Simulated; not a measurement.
**Run report: ZnSe$_{2}$, single-point calculation**

ZnSe$_{2}$ (12 atoms in the cell), computed with DFT PBE, scalar-relativistic, plane waves, PAW, PAW set soft_1, no spin polarisation.

The structure derives from a Materials Project entry. Figures and captions count atoms from 1; the log counts them from 0 in places.

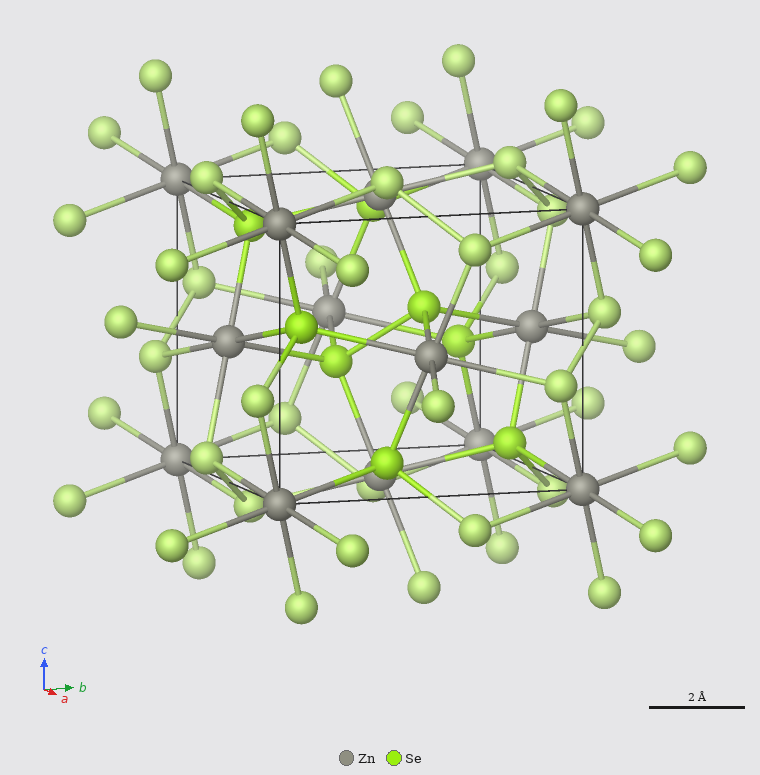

The input geometry (ball-and-stick view of the cell of the calculation, seen slightly off an axis; neighbours outside the cell are drawn fainter).

**Input**
```yaml
crystal:
  lattice:
    - [6.7966759932, 0.0, 0.0]
    - [0.0, 6.7966759932, 0.0]
    - [0.0, 0.0, 6.0245736003]
  atoms:
    - { symbol: Zn, position: [0.5, 0.5, 0.0] }
    - { symbol: Zn, position: [0.5, 0.0, 0.5] }
    - { symbol: Zn, position: [0.0, 0.5, 0.5] }
    - { symbol: Zn, position: [0.0, 0.0, 0.0] }
    - { symbol: Se, position: [0.108628966, 0.891371034, 0.391371034] }
    - { symbol: Se, position: [0.891371034, 0.391371034, 0.108628966] }
    - { symbol: Se, position: [0.391371034, 0.108628966, 0.891371034] }
    - { symbol: Se, position: [0.608628966, 0.608628966, 0.608628966] }
    - { symbol: Se, position: [0.891371034, 0.108628966, 0.608628966] }
    - { symbol: Se, position: [0.108628966, 0.608628966, 0.891371034] }
    - { symbol: Se, position: [0.608628966, 0.891371034, 0.108628966] }
    - { symbol: Se, position: [0.391371034, 0.391371034, 0.391371034] }
basis:
  ecutwfc: 520.0
kpoints:
  mp_grid: { grid: [6, 6, 6] }
hamiltonian:
  xc: pbe
  pseudopotentials: { kind: paw, paw: { folder: soft_1 } }
scf:
  occupations: { method: gaussian, width: 0.05 }
output:
  forces: true
  stress: true
  eigenvalues: true
  write_density: true
  write_potential: true
  elf: true
  volumetric_format: npy
```

Hardware: 4 threads of AMD EPYC (Zen 3), 24 GiB of memory available, shared host.

Launch command:
```bash
dft run input.yaml --threads 4 --pin off --max-ram 8192MiB --backend cpu --events-out ev --progress --plain --runs-dir out
```

**Output**
```
Engine: dft, x86_64-unknown-linux-gnu
Pseudopotentials: kind: paw
Pseudopotential: Zn, paw, valence charge 12, recommended cutoff 420 eV (normal), [file]
Pseudopotential: Se, paw, valence charge 16, recommended cutoff 420 eV (normal), [file]
Functional definition: PBE
  parameter kappa = 0.804
  parameter beta = 0.06672455060314922
  exchange = pbe_x(kappa = kappa, mu = beta*pi^2/3)
  correlation = pbe_c(beta = beta)
Crystal: 12 atoms, lattice volume = 278.304 Å³
Basis set: ecut = 520 eV, 7487 PW (Γ), exchange–correlation on 108×108×90 points (8 copies of the dense FFT grid, shifted against one another)
Bands: 106, of which v1, the nominal top of the filled ones, is band 88 counted from 1 (87 counted from 0)
Symmetry: 8 space group operations
Space group: Pbca (ITA 61), of the structure as read, at distance tolerance 6.5e-5 Å
k-points: 64 of 216
Non-local potential: Zn, projectors of the file, l = 0: 2, l = 1: 2, l = 2: 3, l = 3: 1
Non-local potential: Se, projectors of the file, l = 0: 2, l = 1: 2, l = 2: 3, l = 3: 1
PAW form: soft (Blöchl's): semilocal exchange-correlation on the pseudo side does not see the compensation charge
PAW one-centre angular grid: Zn, 590 points (default); XC on 64 Gauss nodes
PAW one-centre angular grid: Se, 590 points (default); XC on 64 Gauss nodes
Initial density: superposition of atomic densities (chi_scale 0.1, normalization cell, long waves kept (reshape's long-wave potential 0.00 eV rms))
Initial wavefunctions: pseudopotential atomic-orbital guess
Functional: x = pbe(κ = 0.804, μ = 0.2195149727645171), c = pbe(β = 0.06672455060314922)
SCF iter   1: F=—  HF=-57035.756679 eV  |F-HF|=—  |Δ(HF+E_count)|=         —  Δρ=6.84e-2  dr2=1.02e1  ethr=3.10e-3  ⟨swp⟩=6.1  Hψ=26583  notcnv=0  defer=31
preconditioner: auto → Resta (q_TF=auto, 2.528 Å⁻¹)  ε∞=4.7  [insulator: Δε(μ)=0.679 eV  Ē_g=11.356 eV  σ=0.050 eV  W_gap=1.00  n_scr=80 (ndim 8)  ℏωp=21.8 eV  f_vac=0.006  D(μ)=0.00/eV (n_scr^D=0)  ε∞_Penn≈4.7]
SCF iter   2: F=—  HF=-57033.032990 eV  |F-HF|=—  |Δ(HF+E_count)|=    2.72e0  Δρ=1.95e-2  dr2=1.36e0  ethr=3.10e-3  ⟨swp⟩=2.8  Hψ=11008  notcnv=0  defer=688
SCF iter   3: F=—  HF=-57032.469612 eV  |F-HF|=—  |Δ(HF+E_count)|=   5.63e-1  Δρ=1.24e-2  dr2=4.80e-1  ethr=7.74e-4  ⟨swp⟩=2.0  Hψ=9146  notcnv=0  defer=688
SCF iter   4: F=—  HF=-57032.366262 eV  |F-HF|=—  |Δ(HF+E_count)|=   1.03e-1  Δρ=6.05e-3  dr2=5.20e-2  ethr=2.73e-4  ⟨swp⟩=3.0  Hψ=9577  notcnv=0  defer=688
SCF iter   5: F=—  HF=-57032.382972 eV  |F-HF|=—  |Δ(HF+E_count)|=   1.67e-2  Δρ=2.11e-3  dr2=7.07e-3  ethr=2.95e-5  ⟨swp⟩=2.0  Hψ=10929  notcnv=0  defer=688
SCF iter   6: F=—  HF=-57032.381769 eV  |F-HF|=—  |Δ(HF+E_count)|=   1.20e-3  Δρ=7.98e-4  dr2=1.11e-3  ethr=4.02e-6  ⟨swp⟩=3.0  Hψ=13028  notcnv=0  defer=688
SCF iter   7: F=—  HF=-57032.381896 eV  |F-HF|=—  |Δ(HF+E_count)|=   1.27e-4  Δρ=1.24e-4  dr2=6.44e-5  ethr=6.29e-7  ⟨swp⟩=3.0  Hψ=12071  notcnv=0  defer=688
SCF iter   8: F=—  HF=-57032.381962 eV  |F-HF|=—  |Δ(HF+E_count)|=   6.62e-5  Δρ=2.97e-5  dr2=3.02e-6  ethr=3.66e-8  ⟨swp⟩=2.0  Hψ=11738  notcnv=0  defer=688
SCF iter   9: F=—  HF=-57032.381966 eV  |F-HF|=—  |Δ(HF+E_count)|=   4.06e-6  Δρ=8.04e-6  dr2=1.41e-7  ethr=1.72e-9  ⟨swp⟩=3.0  Hψ=11728  notcnv=0  defer=688
SCF iter  10: F=-57032.381966 eV  HF=-57032.381966 eV  |F-HF|=6.80e-9  |Δ(HF+E_count)|=   1.53e-7  Δρ=1.40e-6  dr2=5.74e-9  ethr=5.68e-11  ⟨swp⟩=14.2  Hψ=47774  notcnv=0
SCF 1 converged in 10 iterations: F = -57032.381966 eV  dr2 = 5.74e-9
  greatest PAW one-centre occupation: 1.000 electrons in one spin orbital (limit 2), on the Se atom at site 8 (counted from 0), in its partial waves of l = 2
```

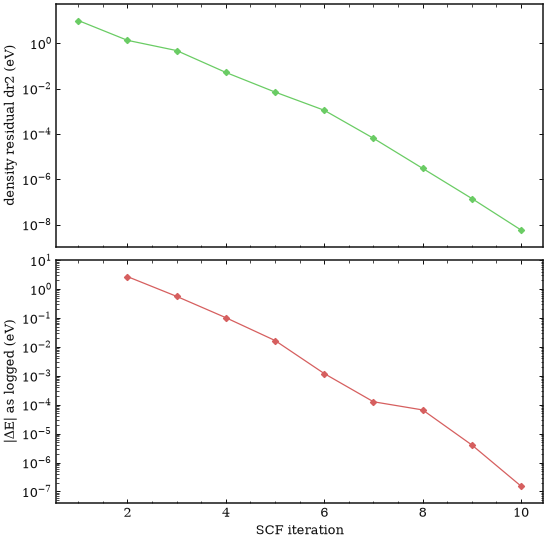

Convergence of the self-consistent field: density residual dr2 and size of the energy change against the SCF iteration. The residual falls at every step.

```
SCF converged after 10 iterations
Free energy (F): -57032.381966 eV
Harris-Foulkes:  -57032.381966 eV  (|F-HF|=6.80e-9)
Internal energy: -57032.381966 eV  (E = F + TS)
E sigma→0 (E₀):  -57032.381966 eV
Fermi energy:    7.789421 eV
--- Per-component energies (eV) ---
  E_band       = -3101.920044
  E_kinetic    = 1453.576581
  E_local      = -28937.183000  (includes V_loc(G=0)·N_el)
  E_nonlocal   = 462.344995
  E_hartree    = 14018.508919
  E_xc         = -984.424724
  E_vxc        = -913.734469  (∫ρ·V_xc dr)
  E_paw        = -24641.721530  (= ΣΔE_a)
  E_vpaw       = -3203.940147  (= ΣTr[D̂ρ^β])
  E_aug_tail   = 0.000398  (compensation charges beyond the density's cutoff)
  E_ewald      = -18403.483604
  E_smearing   = -0.000000  (= −TS)
  E_closure    = -0.000000  (closes the sum)
  Σ components = -57032.381966   (vs F -57032.381966, Δ=0.00e0)
--- Forces (eV/Å), atoms counted from 1 ---
  atom   1  Zn     0.00000000    -0.00000000     0.00000000
  atom   2  Zn     0.00000000     0.00000000     0.00000000
  atom   3  Zn     0.00000000    -0.00000000     0.00000000
  atom   4  Zn     0.00000000     0.00000000    -0.00000000
  atom   5  Se    -0.38125440     0.42225507    -0.00186513
  atom   6  Se     0.38125440     0.42225507     0.00186513
  atom   7  Se     0.38125440    -0.42225507    -0.00186513
  atom   8  Se    -0.38125440    -0.42225507     0.00186513
  atom   9  Se     0.38125440    -0.42225507     0.00186513
  atom  10  Se    -0.38125440    -0.42225507    -0.00186513
  atom  11  Se    -0.38125440     0.42225507     0.00186513
  atom  12  Se     0.38125440     0.42225507    -0.00186513
  max |Σ_I F_I| component: 5.55e-17 eV/Å
--- Stress (GPa, compression-positive) ---
       -4.108849       0.000000       0.000000
        0.000000      -4.030246       0.000000
        0.000000       0.000000      -1.855998
  P = ⅓ Tr σ = -3.3317 GPa (-33.317 kbar)
--- Band table (eV; the first three rows and the last of 64) ---
  k-point 0: bands = ["-40.5220", "-40.5220", "-40.5218", "-40.5217", "-40.4681", "-40.4679", "-40.4677", "-40.4676", "-40.4526", "-40.4524", "-40.4524", "-40.4523", "-40.4368", "-40.4368", "-40.4368", "-40.4368", "-40.4250", "-40.4249", "-40.4248", "-40.4246", "-40.4089", "-40.4089", "-40.4089", "-40.4088", "-40.2511", "-40.2509", "-40.2508", "-40.2506", "-40.2506", "-40.2506", "-40.2505", "-40.2504", "-40.2496", "-40.2493", "-40.2493", "-40.2491", "-40.2488", "-40.2488", "-40.2487", "-40.2487", "-7.1370", "-6.3666", "-6.3164", "-6.1295", "-4.4707", "-4.4256", "-4.1342", "-3.9154", "0.5962", "0.6199", "0.6411", "0.6649", "0.6860", "0.7137", "0.7196", "0.7225", "0.8452", "0.8492", "0.8532", "0.8647", "0.8724", "0.8759", "0.8811", "0.8863", "0.8970", "0.9264", "0.9310", "0.9321", "2.6723", "2.9301", "2.9686", "3.0305", "3.0475", "3.1580", "3.2306", "3.4356", "3.6107", "3.6179", "3.7469", "3.9131", "4.8957", "5.0352", "5.4353", "6.7997", "6.8819", "7.0157", "7.1118", "7.2746", "8.6449", "8.9214", "9.3423", "9.3779", "9.3819", "11.0888", "11.4385", "11.5163", "11.6839", "11.7482", "12.7130", "13.0589", "13.0993", "13.6661", "13.9238", "13.9936", "14.0299", "14.6449"]
  k-point 1: bands = ["-40.5220", "-40.5220", "-40.5218", "-40.5217", "-40.4681", "-40.4679", "-40.4677", "-40.4676", "-40.4525", "-40.4524", "-40.4524", "-40.4523", "-40.4368", "-40.4368", "-40.4368", "-40.4368", "-40.4250", "-40.4249", "-40.4248", "-40.4247", "-40.4089", "-40.4089", "-40.4089", "-40.4088", "-40.2510", "-40.2509", "-40.2508", "-40.2506", "-40.2506", "-40.2506", "-40.2505", "-40.2504", "-40.2495", "-40.2493", "-40.2493", "-40.2491", "-40.2488", "-40.2488", "-40.2488", "-40.2487", "-7.0760", "-6.3492", "-6.3060", "-6.2013", "-4.4547", "-4.4139", "-4.1748", "-3.9765", "0.6541", "0.6605", "0.6607", "0.6691", "0.6944", "0.7172", "0.7181", "0.7260", "0.8435", "0.8437", "0.8480", "0.8681", "0.8717", "0.8744", "0.8787", "0.8823", "0.8864", "0.8967", "0.9121", "0.9168", "2.4334", "2.4426", "2.5947", "2.7746", "3.2500", "3.2510", "3.3068", "3.3806", "3.9248", "4.0196", "4.1370", "4.4789", "5.0299", "5.1102", "5.1810", "6.7417", "6.9852", "7.1166", "7.1255", "7.2174", "8.2365", "8.7764", "9.2262", "9.2780", "9.7987", "11.0983", "11.1335", "11.4061", "11.6751", "11.9346", "12.8505", "13.2544", "13.2839", "13.3967", "13.6882", "13.8509", "14.0637", "14.0850"]
  k-point 2: bands = ["-40.5220", "-40.5219", "-40.5219", "-40.5218", "-40.4680", "-40.4678", "-40.4677", "-40.4677", "-40.4525", "-40.4524", "-40.4524", "-40.4523", "-40.4368", "-40.4368", "-40.4368", "-40.4368", "-40.4249", "-40.4249", "-40.4248", "-40.4247", "-40.4089", "-40.4089", "-40.4089", "-40.4088", "-40.2509", "-40.2508", "-40.2508", "-40.2506", "-40.2506", "-40.2506", "-40.2505", "-40.2504", "-40.2494", "-40.2493", "-40.2493", "-40.2492", "-40.2488", "-40.2488", "-40.2488", "-40.2488", "-6.9043", "-6.3971", "-6.3112", "-6.2867", "-4.4103", "-4.3685", "-4.2610", "-4.1211", "0.6827", "0.6906", "0.7076", "0.7081", "0.7205", "0.7251", "0.7487", "0.7815", "0.8005", "0.8261", "0.8389", "0.8497", "0.8578", "0.8707", "0.8711", "0.8716", "0.8746", "0.8776", "0.8868", "0.8917", "2.0896", "2.2081", "2.2136", "2.4041", "3.0074", "3.2249", "3.6215", "3.8222", "4.4172", "4.5451", "4.6273", "4.8097", "5.2111", "5.2687", "5.4335", "6.4379", "6.7476", "7.0189", "7.2023", "7.2316", "8.3149", "8.9499", "9.0025", "9.0457", "9.8668", "10.4489", "10.7904", "10.8414", "12.1041", "12.2592", "12.8842", "13.0398", "13.3596", "13.4856", "13.5555", "13.6591", "14.0898", "14.3022"]
  k-point 63: bands = ["-40.5219", "-40.5219", "-40.5219", "-40.5219", "-40.4678", "-40.4678", "-40.4678", "-40.4678", "-40.4524", "-40.4524", "-40.4524", "-40.4524", "-40.4368", "-40.4368", "-40.4368", "-40.4368", "-40.4249", "-40.4249", "-40.4249", "-40.4249", "-40.4089", "-40.4089", "-40.4089", "-40.4089", "-40.2508", "-40.2508", "-40.2508", "-40.2508", "-40.2505", "-40.2505", "-40.2505", "-40.2505", "-40.2493", "-40.2493", "-40.2493", "-40.2493", "-40.2488", "-40.2488", "-40.2488", "-40.2488", "-6.4287", "-6.4287", "-6.4287", "-6.4287", "-4.4270", "-4.4270", "-4.4270", "-4.4270", "0.6075", "0.6075", "0.6075", "0.6075", "0.7024", "0.7024", "0.7024", "0.7024", "0.8572", "0.8572", "0.8572", "0.8572", "0.8763", "0.8763", "0.8763", "0.8763", "0.9186", "0.9186", "0.9186", "0.9186", "2.6912", "2.6912", "2.6912", "2.6912", "3.1926", "3.1926", "3.1926", "3.1926", "5.3472", "5.3472", "5.3472", "5.3472", "5.8394", "5.8394", "5.8394", "5.8394", "5.8950", "5.8950", "5.8950", "5.8950", "8.9305", "8.9305", "8.9305", "8.9305", "9.9402", "9.9402", "9.9402", "9.9402", "11.8834", "11.8834", "11.8834", "11.8834", "14.1421", "14.1421", "14.1421", "14.1421", "14.2943", "14.2943"]
```

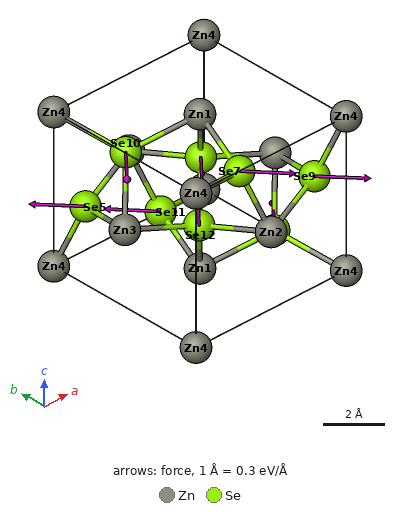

Forces on the atoms as pink arrows (ball-and-stick view of the cell of the calculation, seen at an oblique angle; atoms are numbered from 1 in the order of the input). The largest act on all 8 Se atoms (0.57 eV/Å). The geometry is not a stationary point of this energy.

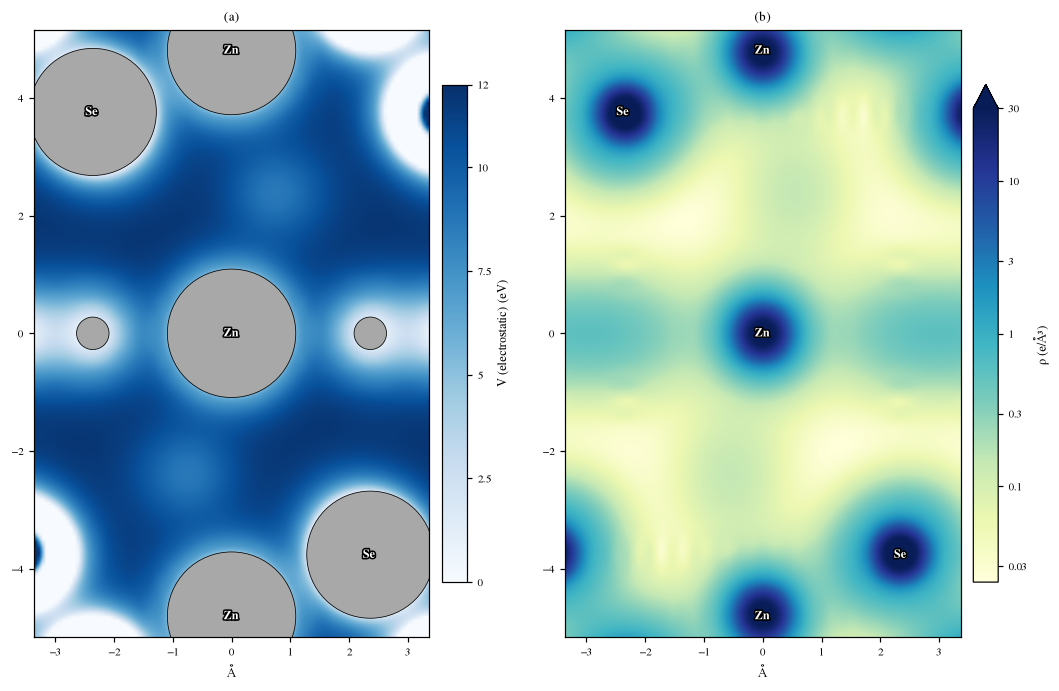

(a) electrostatic potential (local pseudopotential plus Hartree) felt by an electron; (b) valence electron density on the (011) plane of the conventional cell. Grey discs, where drawn, cover atomic cores. Zn–Se (2.58 Å): ρ at the midpoint is about 0.39 e/Å³. Away from the nuclei the density in this plane falls to 0.02 e/Å³ at its lowest. Outside the cores the potential energy rises away from the atoms and is highest about 2.2 Å from the nearest atoms; outside the discs it spans about 11 eV, and its zero is arbitrary. Core electrons are frozen (PAW), so the fields are smoothed inside the atomic spheres.

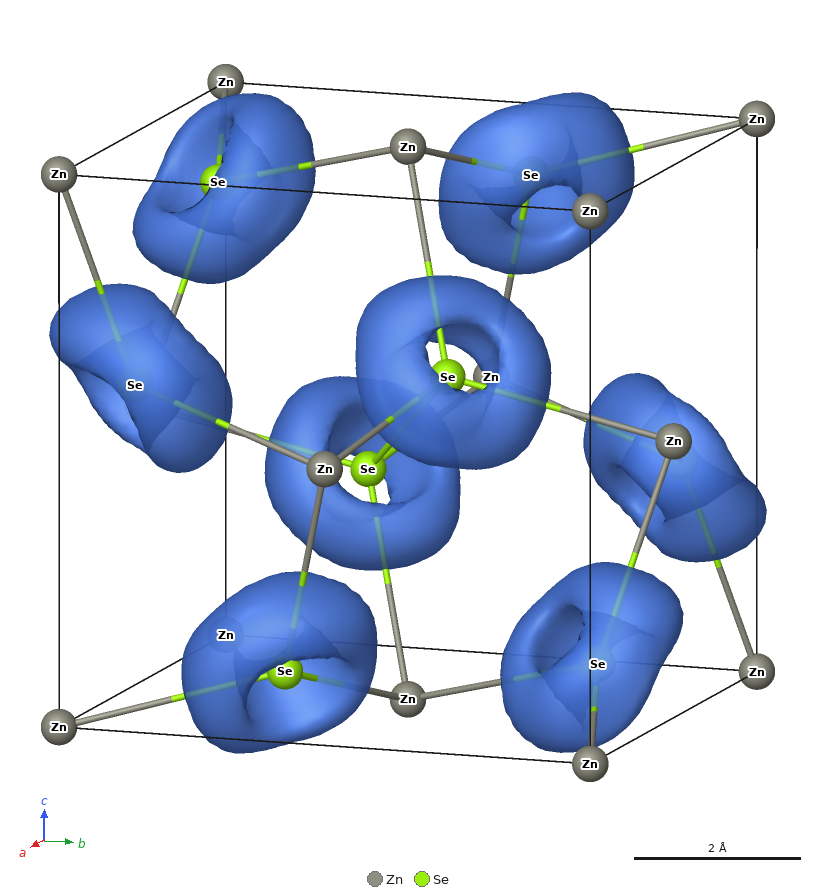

Isosurface of the electron localisation function at 0.75 (blue), seen slightly off an axis. Core shells and regions of very low density are left out. Sticks mark near contacts. The outline is the cell set on symmetry axes. Profiles from the grid: Se–Se (2.46 Å): the ELF peaks at about 0.70 between the atoms. Zn–Se (2.58 Å): the ELF is about 0.60 at the midpoint.

**Key numbers**

| quantity | value |
| --- | --- |
| outcome | converged |
| space group (tolerance 0.01 Å) | Pbca (61) |
| electrons treated | 176 |
| free energy | −57032.3820 eV |
| Fermi energy | 7.789 eV |
| gap on the k-point mesh | 0.80 eV |
| pressure | −3.33 GPa |
| largest force (length of the vector) | 0.569 eV/Å |
| wall time | 49 s (CPU time 2.9 min) |
| peak memory | 2.2 GiB |
